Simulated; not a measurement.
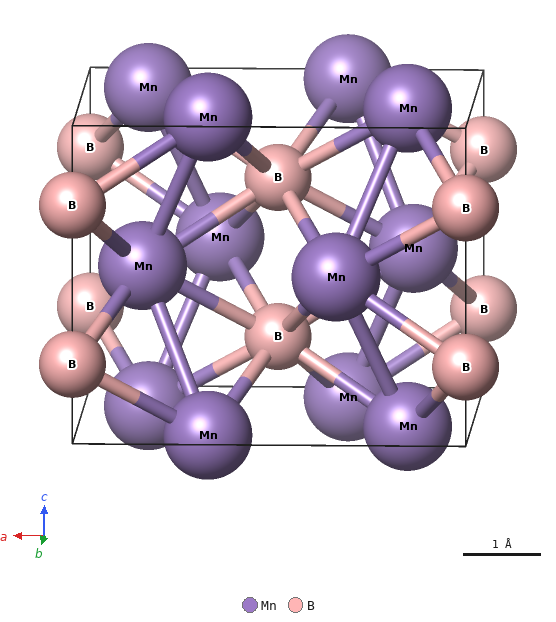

**Figure 1.** The starting structure (ball-and-stick view of the cell 2 times as large as that of the calculation, set on its symmetry axes, seen at an oblique angle). An atom can appear more than once, as a periodic image.

Geometry relaxation of Mn2B (part 1 of 3)

Mn2B (I4/mcm, 6 atoms in the cell), computed with DFT PBE, scalar-relativistic, plane waves, PAW, spin-polarised.

The structure derives from an entry of the Crystallography Open Database. Figures and captions count atoms from 1; the log counts them from 0 in places.

## The input
```yaml
crystal:
  lattice:
    - [-2.5739999074, 2.5739999074, 2.1039999243]
    - [2.5739999074, -2.5739999074, 2.1039999243]
    - [2.5739999074, 2.5739999074, -2.1039999243]
  atoms:
    - { symbol: Mn, position: [0.663, 0.163, 0.826], spin: -1.63 }
    - { symbol: Mn, position: [0.163, 0.337, 0.5], spin: -0.27 }
    - { symbol: Mn, position: [0.337, 0.837, 0.174], spin: 1.88 }
    - { symbol: Mn, position: [0.837, 0.663, 0.5], spin: -0.27 }
    - { symbol: B, position: [0.25, 0.25, 0.0] }
    - { symbol: B, position: [0.75, 0.75, 0.0] }
basis:
  ecutwfc: 420
  ecutrho_ratio: 4
kpoints:
  mp_grid: { grid: [8, 8, 8] }
hamiltonian:
  xc: pbe
scf:
  occupations: { method: gaussian, width: 0.05 }
  lower_state_search: "off"
output:
  forces: true
  stress: true
  eigenvalues: true
  populations: true
magnetization:
  spin_polarized: true
relax:
  f_tol: 0.015
  max_steps: 40
  cell: { stress_tol: 0.15, fix: [volume] }
checkpoint:
  read: start.run
  write: ck
  compress: false
  write_wavefunctions: false
  write_every: 100000
```

Machine: 4 threads of Arm Neoverse V2, 24 GiB of memory available, shared host.

Command:
```bash
dft run input.yaml --threads 4 --pin off --max-ram 8192MiB --backend cpu --events-out ev --progress --plain --runs-dir out
```

## Output
```
Warning: checkpoint.read: spin seed differs: saved 030bf2b932e1…, current 2e6a9276409d…; the loaded state replaces the seed-built initial guess (but the starting_ns of a DFT+U solve that opens without the state's occupation matrices), so the run may converge into the producing seed's basin, or, where the symmetry group that follows from this deck's starting moments and starting_ns does not hold the saved magnetisation, lose that magnetisation at its first build. Where atoms have moved since the state was saved, this difference can also decide whether moments are moved with them. A self-consistent run of this deck without the state starts from its starting moments and, under a DFT+U term, its starting_ns
Engine: dft, aarch64-unknown-linux-gnu
Pseudopotentials: kind: paw
Pseudopotential: Mn, paw, valence charge 15, recommended cutoff 420 eV (normal), Mn.paw
Pseudopotential: B, paw, valence charge 3, recommended cutoff 420 eV (normal), B.paw
Functional definition: PBE
  parameter kappa = 0.804
  parameter beta = 0.06672455060314922
  exchange = pbe_x(kappa = kappa, mu = beta*pi^2/3)
  correlation = pbe_c(beta = beta)
Crystal: 6 atoms, lattice volume = 55.760 Å³
Basis set: ecut = 420 eV, 1079 PW (Γ), exchange–correlation on 60×60×60 points (8 copies of the dense FFT grid, shifted against one another)
Bands: 43, of which v1, the nominal top of the filled ones, is band 33 counted from 1 (32 counted from 0)
Symmetry: 4 space group operations
Space group: Fmm2 (ITA 42), of the structure as read, at distance tolerance 3.8e-5 Å
Magnetic group: BNS 42.219 (UNI 317), of the structure as read, at distance tolerance 3.8e-5 Å
k-points: 95 of 512 (time reversal used)
Non-local potential: Mn, projectors of the file, l = 0: 3, l = 1: 2, l = 2: 3, l = 3: 1
Non-local potential: B, projectors of the file, l = 0: 2, l = 1: 2, l = 2: 1
PAW form: soft (Blöchl's): semilocal exchange-correlation on the pseudo side does not see the compensation charge
PAW one-centre angular grid: Mn, 590 points (default); XC on 64 Gauss nodes
PAW one-centre angular grid: B, 110 points (default); XC on 64 Gauss nodes
Initial density: read from a saved state, or passed on in memory by an earlier SCF of this step, an earlier step, the calling program or the single point that the run made first
Stability of the state it starts from, as read at its close in the collinear treatment: read near zero (lowest Ritz value 0.11 of the free energy's curvature over one without interaction, by its minimisation under the symmetry group of the SCF that read it); nothing settles its magnetic order
Starting moments: Σ|m| = 4.05 μB on 4 of 6 sites; this step starts from the density that it was given
Initial wavefunctions: pseudopotential atomic-orbital guess
Functional: x = pbe(κ = 0.804, μ = 0.2195149727645171), c = pbe(β = 0.06672455060314922)
iter 1 solved again at ethr=9.21e-8 eV; its pass at ethr=3.10e-3 eV (dr2=6.08e-5 eV) is discarded
SCF iter   1: F=—  HF=-15909.556368 eV  |F-HF|=—  |Δ(HF+E_count)|=         —  Δρ=5.16e-6 (↑4.48e-6 ↓5.16e-6)  dr2=5.54e-8  dr2_m=4.31e-10  M=-0.261 μB ∫|m|=4.293 μB  β_m=0.30  ethr=9.21e-8  ⟨swp⟩=3.0  Hψ=50034  notcnv=0
preconditioner: auto → Kerker (q_TF=auto, 2.806 Å⁻¹)  [metal: Δε(μ)=0.006 eV  Ē_g=5.389 eV  σ=0.050 eV  W_gap=0.07  n_scr=16 (ndim 8)  ℏωp=29.0 eV  f_vac=0.000  D(μ)=2.98/eV (n_scr^D=18)]
spin=Collinear: Kerker preconditioning applied to the charge; magnetization (m = ρ↑ − ρ↓) channel mixes plain (no charge-response kernel on spin).
SCF iter   2: F=—  HF=-15909.556368 eV  |F-HF|=—  |Δ(HF+E_count)|=   1.84e-8  Δρ=7.71e-6 (↑7.43e-6 ↓7.71e-6)  dr2=1.37e-7  dr2_m=1.01e-9  M=-0.261 μB ∫|m|=4.293 μB  β_m=0.30  ethr=8.39e-11  ⟨swp⟩=6.2  Hψ=32721  notcnv=0
SCF iter   3: F=-15909.556368 eV  HF=-15909.556368 eV  |F-HF|=0.00e0  |Δ(HF+E_count)|=   6.72e-9  Δρ=9.68e-7 (↑8.56e-7 ↓9.68e-7)  dr2=1.67e-10  dr2_m=3.97e-10  M=-0.261 μB ∫|m|=4.293 μB  ethr=8.39e-11  ⟨swp⟩=2.3  Hψ=21446  notcnv=0
SCF 1 converged in 3 iterations: F = -15909.556368 eV  dr2 = 1.67e-10
  greatest PAW one-centre occupation: 1.000 electrons in one spin orbital (limit 2), on the Mn atom at site 2 (counted from 0), in its partial waves of l = 0
no probe read this state for a lower one beside it (scf.lower_state_search): an SCF that set out along what the orbitals read of the open shells (or to have them read: on a GPU, or by another smearing), or from atoms, led an earlier run to the saved state that this one reads
relax step   1: F+E_penalty+E_count = -15909.55636783 eV  Δ(F+E_penalty+E_count) = +0.000e0 eV  max|allowed force component| = 2.240e-1 eV/Å  Δτ_max = 0.0000 Å  P = -10.330 GPa  Ω = 55.760 Å³  fix = [volume]  reactions: volume -10.330 GPa  (3 SCF iters, dr2 threshold 1.00e-7 eV, accepted)
Basis set: ecut = 420 eV, 1055 PW (Γ), exchange–correlation on 60×60×60 points (8 copies of the dense FFT grid, shifted against one another)
Initial density: handed on by an earlier stage of this run
Initial wavefunctions: those handed on with the density
iter 1 solved again at ethr=1.23e-6 eV; its pass at ethr=3.10e-3 eV (dr2=8.10e-4 eV) is discarded
SCF iter   1: F=—  HF=-15909.563854 eV  |F-HF|=—  |Δ(HF+E_count)|=         —  Δρ=9.03e-4 (↑9.03e-4 ↓8.55e-4)  dr2=8.58e-4  dr2_m=1.69e-4  M=-0.257 μB ∫|m|=4.297 μB  β_m=0.30  ethr=1.23e-6  ⟨swp⟩=2.0  Hψ=35231  notcnv=0
preconditioner: auto → Kerker (q_TF=auto, 2.806 Å⁻¹)  [metal: Δε(μ)=0.007 eV  Ē_g=5.389 eV  σ=0.050 eV  W_gap=0.08  n_scr=16 (ndim 8)  ℏωp=29.0 eV  f_vac=0.000  D(μ)=2.99/eV (n_scr^D=26)]
spin=Collinear: Kerker preconditioning applied to the charge; magnetization (m = ρ↑ − ρ↓) channel mixes plain (no charge-response kernel on spin).
SCF iter   2: F=—  HF=-15909.563842 eV  |F-HF|=—  |Δ(HF+E_count)|=   1.22e-5  Δρ=6.96e-4 (↑6.96e-4 ↓6.84e-4)  dr2=6.51e-4  dr2_m=9.89e-5  M=-0.257 μB ∫|m|=4.296 μB  β_m=0.53  ethr=1.23e-6  ⟨swp⟩=1.0  Hψ=8170  notcnv=0
SCF iter   3: F=—  HF=-15909.563914 eV  |F-HF|=—  |Δ(HF+E_count)|=   7.19e-5  Δρ=1.05e-3 (↑1.05e-3 ↓9.70e-4)  dr2=2.36e-3  dr2_m=4.85e-5  M=-0.256 μB ∫|m|=4.300 μB  β_m=0.26  ethr=9.86e-7  ⟨swp⟩=2.3  Hψ=10355  notcnv=0  recentre
SCF iter   4: F=—  HF=-15909.563817 eV  |F-HF|=—  |Δ(HF+E_count)|=   9.65e-5  Δρ=4.17e-4 (↑3.17e-4 ↓4.17e-4)  dr2=1.94e-4  dr2_m=3.43e-5  M=-0.256 μB ∫|m|=4.299 μB  β_m=0.41  ethr=9.86e-7  ⟨swp⟩=1.2  Hψ=8211  notcnv=0
SCF iter   5: F=—  HF=-15909.563817 eV  |F-HF|=—  |Δ(HF+E_count)|=   9.28e-9  Δρ=5.86e-4 (↑5.86e-4 ↓3.01e-4)  dr2=4.43e-4  dr2_m=1.90e-5  M=-0.254 μB ∫|m|=4.300 μB  β_m=0.41  ethr=2.93e-7  ⟨swp⟩=2.0  Hψ=11050  notcnv=0
SCF iter   6: F=—  HF=-15909.563800 eV  |F-HF|=—  |Δ(HF+E_count)|=   1.67e-5  Δρ=1.90e-4 (↑1.32e-4 ↓1.90e-4)  dr2=5.66e-6  dr2_m=1.17e-5  M=-0.254 μB ∫|m|=4.301 μB  β_m=0.58  ethr=2.93e-7  ⟨swp⟩=1.3  Hψ=8273  notcnv=0
SCF iter   7: F=—  HF=-15909.563807 eV  |F-HF|=—  |Δ(HF+E_count)|=   7.10e-6  Δρ=1.56e-4 (↑1.56e-4 ↓1.12e-4)  dr2=3.35e-6  dr2_m=8.72e-6  M=-0.253 μB ∫|m|=4.302 μB  β_m=0.38  ethr=8.58e-9  ⟨swp⟩=2.0  Hψ=11970  notcnv=0
SCF iter   8: F=—  HF=-15909.563813 eV  |F-HF|=—  |Δ(HF+E_count)|=   5.04e-6  Δρ=1.27e-4 (↑1.27e-4 ↓8.16e-5)  dr2=2.01e-6  dr2_m=5.48e-6  M=-0.252 μB ∫|m|=4.302 μB  β_m=0.41  ethr=5.08e-9  ⟨swp⟩=2.0  Hψ=11298  notcnv=0
SCF iter   9: F=—  HF=-15909.563818 eV  |F-HF|=—  |Δ(HF+E_count)|=   5.76e-6  Δρ=6.93e-5 (↑6.80e-5 ↓6.93e-5)  dr2=6.53e-7  dr2_m=2.27e-6  M=-0.250 μB ∫|m|=4.302 μB  β_m=0.91  ethr=3.04e-9  ⟨swp⟩=2.0  Hψ=13146  notcnv=0
SCF iter  10: F=—  HF=-15909.563822 eV  |F-HF|=—  |Δ(HF+E_count)|=   4.02e-6  Δρ=4.22e-5 (↑2.25e-5 ↓4.22e-5)  dr2=7.10e-7  dr2_m=4.48e-7  M=-0.247 μB ∫|m|=4.301 μB  β_m=0.96  ethr=9.09e-10  ⟨swp⟩=7.0  Hψ=36653  notcnv=0
SCF iter  11: F=-15909.563823 eV  HF=-15909.563823 eV  |F-HF|=8.52e-8  |Δ(HF+E_count)|=   3.73e-7  Δρ=2.10e-5 (↑2.10e-5 ↓1.49e-5)  dr2=1.21e-7  dr2_m=1.19e-7  M=-0.246 μB ∫|m|=4.299 μB  ethr=9.09e-10  ⟨swp⟩=3.0  Hψ=27012  notcnv=0
SCF 2 converged in 11 iterations: F = -15909.563823 eV  dr2 = 1.21e-7
relax step   2: F+E_penalty+E_count = -15909.56382258 eV  Δ(F+E_penalty+E_count) = -7.455e-3 eV  max|allowed force component| = 1.423e-1 eV/Å  Δτ_max = 0.0062 Å  P = -10.294 GPa  Ω = 55.760 Å³  fix = [volume]  reactions: volume -10.294 GPa  (11 SCF iters, dr2 threshold 6.00e-7 eV, accepted)
iter 1 solved again at ethr=3.02e-6 eV; its pass at ethr=3.10e-3 eV (dr2=1.99e-3 eV) is discarded
SCF iter   1: F=—  HF=-15909.567438 eV  |F-HF|=—  |Δ(HF+E_count)|=         —  Δρ=1.25e-3 (↑1.25e-3 ↓1.21e-3)  dr2=1.97e-3  dr2_m=3.37e-4  M=-0.240 μB ∫|m|=4.300 μB  β_m=0.30  ethr=3.02e-6  ⟨swp⟩=2.0  Hψ=35398  notcnv=0
preconditioner: auto → Kerker (q_TF=auto, 2.806 Å⁻¹)  [metal: Δε(μ)=0.008 eV  Ē_g=5.390 eV  σ=0.050 eV  W_gap=0.09  n_scr=16 (ndim 8)  ℏωp=29.0 eV  f_vac=0.000  D(μ)=3.11/eV (n_scr^D=34)]
spin=Collinear: Kerker preconditioning applied to the charge; magnetization (m = ρ↑ − ρ↓) channel mixes plain (no charge-response kernel on spin).
SCF iter   2: F=—  HF=-15909.567392 eV  |F-HF|=—  |Δ(HF+E_count)|=   4.64e-5  Δρ=9.76e-4 (↑9.76e-4 ↓8.73e-4)  dr2=1.21e-3  dr2_m=1.89e-4  M=-0.239 μB ∫|m|=4.299 μB  β_m=0.60  ethr=2.98e-6  ⟨swp⟩=1.0  Hψ=8170  notcnv=0
SCF iter   3: F=—  HF=-15909.567673 eV  |F-HF|=—  |Δ(HF+E_count)|=   2.81e-4  Δρ=1.88e-3 (↑1.73e-3 ↓1.88e-3)  dr2=8.18e-3  dr2_m=3.37e-5  M=-0.240 μB ∫|m|=4.301 μB  β_m=0.31  ethr=1.83e-6  ⟨swp⟩=2.1  Hψ=11702  notcnv=0  recentre
SCF iter   4: F=—  HF=-15909.567312 eV  |F-HF|=—  |Δ(HF+E_count)|=   3.62e-4  Δρ=5.05e-4 (↑5.05e-4 ↓3.19e-4)  dr2=3.31e-4  dr2_m=3.46e-5  M=-0.238 μB ∫|m|=4.299 μB  β_m=0.40  ethr=1.83e-6  ⟨swp⟩=2.1  Hψ=9817  notcnv=0
SCF iter   5: F=—  HF=-15909.567285 eV  |F-HF|=—  |Δ(HF+E_count)|=   2.69e-5  Δρ=5.41e-4 (↑3.51e-4 ↓5.41e-4)  dr2=4.65e-4  dr2_m=1.27e-5  M=-0.237 μB ∫|m|=4.299 μB  β_m=0.40  ethr=5.01e-7  ⟨swp⟩=2.0  Hψ=10886  notcnv=0
SCF iter   6: F=—  HF=-15909.567266 eV  |F-HF|=—  |Δ(HF+E_count)|=   1.89e-5  Δρ=2.69e-4 (↑2.69e-4 ↓1.43e-4)  dr2=4.44e-5  dr2_m=1.35e-5  M=-0.236 μB ∫|m|=4.300 μB  β_m=0.55  ethr=5.01e-7  ⟨swp⟩=1.0  Hψ=8171  notcnv=0
SCF iter   7: F=—  HF=-15909.567271 eV  |F-HF|=—  |Δ(HF+E_count)|=   4.97e-6  Δρ=1.72e-4 (↑1.72e-4 ↓9.76e-5)  dr2=4.81e-6  dr2_m=8.97e-6  M=-0.234 μB ∫|m|=4.300 μB  β_m=0.77  ethr=6.73e-8  ⟨swp⟩=2.5  Hψ=11102  notcnv=0
SCF iter   8: F=—  HF=-15909.567279 eV  |F-HF|=—  |Δ(HF+E_count)|=   8.50e-6  Δρ=1.39e-4 (↑1.39e-4 ↓5.97e-5)  dr2=5.22e-6  dr2_m=4.80e-6  M=-0.232 μB ∫|m|=4.299 μB  β_m=0.41  ethr=7.29e-9  ⟨swp⟩=2.0  Hψ=14098  notcnv=0
SCF iter   9: F=—  HF=-15909.567285 eV  |F-HF|=—  |Δ(HF+E_count)|=   5.65e-6  Δρ=1.05e-4 (↑3.72e-5 ↓1.05e-4)  dr2=4.97e-6  dr2_m=2.10e-6  M=-0.229 μB ∫|m|=4.298 μB  β_m=0.74  ethr=7.29e-9  ⟨swp⟩=2.0  Hψ=12253  notcnv=0
SCF iter  10: F=—  HF=-15909.567288 eV  |F-HF|=—  |Δ(HF+E_count)|=   3.59e-6  Δρ=4.58e-5 (↑4.58e-5 ↓2.44e-5)  dr2=6.51e-7  dr2_m=5.31e-7  M=-0.226 μB ∫|m|=4.295 μB  β_m=0.91  ethr=7.29e-9  ⟨swp⟩=2.1  Hψ=12426  notcnv=0
SCF iter  11: F=—  HF=-15909.567289 eV  |F-HF|=—  |Δ(HF+E_count)|=   6.36e-7  Δρ=3.66e-5 (↑2.41e-5 ↓3.66e-5)  dr2=8.39e-7  dr2_m=2.93e-7  M=-0.225 μB ∫|m|=4.293 μB  β_m=0.95  ethr=9.09e-10  ⟨swp⟩=5.3  Hψ=33483  notcnv=0
SCF iter  12: F=—  HF=-15909.567290 eV  |F-HF|=—  |Δ(HF+E_count)|=   1.32e-6  Δρ=1.17e-4 (↑1.17e-4 ↓9.07e-5)  dr2=2.66e-5  dr2_m=1.34e-7  M=-0.224 μB ∫|m|=4.292 μB  β_m=0.60  ethr=9.86e-10  ⟨swp⟩=2.0  Hψ=13810  notcnv=0  recentre
SCF iter  13: F=—  HF=-15909.567289 eV  |F-HF|=—  |Δ(HF+E_count)|=   1.14e-6  Δρ=2.86e-5 (↑8.96e-6 ↓2.86e-5)  dr2=8.63e-7  dr2_m=6.35e-8  M=-0.224 μB ∫|m|=4.292 μB  β_m=0.75  ethr=9.86e-10  ⟨swp⟩=2.0  Hψ=13706  notcnv=0
SCF iter  14: F=-15909.567289 eV  HF=-15909.567289 eV  |F-HF|=3.46e-7  |Δ(HF+E_count)|=   3.01e-8  Δρ=1.53e-5 (↑9.40e-6 ↓1.53e-5)  dr2=3.73e-7  dr2_m=9.27e-9  M=-0.224 μB ∫|m|=4.291 μB  ethr=9.09e-10  ⟨swp⟩=4.3  Hψ=25622  notcnv=0
SCF 3 converged in 14 iterations: F = -15909.567289 eV  dr2 = 3.73e-7
relax step   3: F+E_penalty+E_count = -15909.56728888 eV  Δ(F+E_penalty+E_count) = -3.466e-3 eV  max|allowed force component| = 1.126e-2 eV/Å  Δτ_max = 0.0106 Å  P = -10.284 GPa  Ω = 55.760 Å³  fix = [volume]  reactions: volume -10.284 GPa  (14 SCF iters, dr2 threshold 6.00e-7 eV, accepted)
iter 1 solved again at ethr=4.66e-8 eV; its pass at ethr=3.10e-3 eV (dr2=3.08e-5 eV) is discarded
```

The PBE fixed-volume relaxation behind this (6 atoms in its input) needed 92 s on 4 threads of Arm Neoverse V2. The machine was shared with other jobs. The program was a development build.
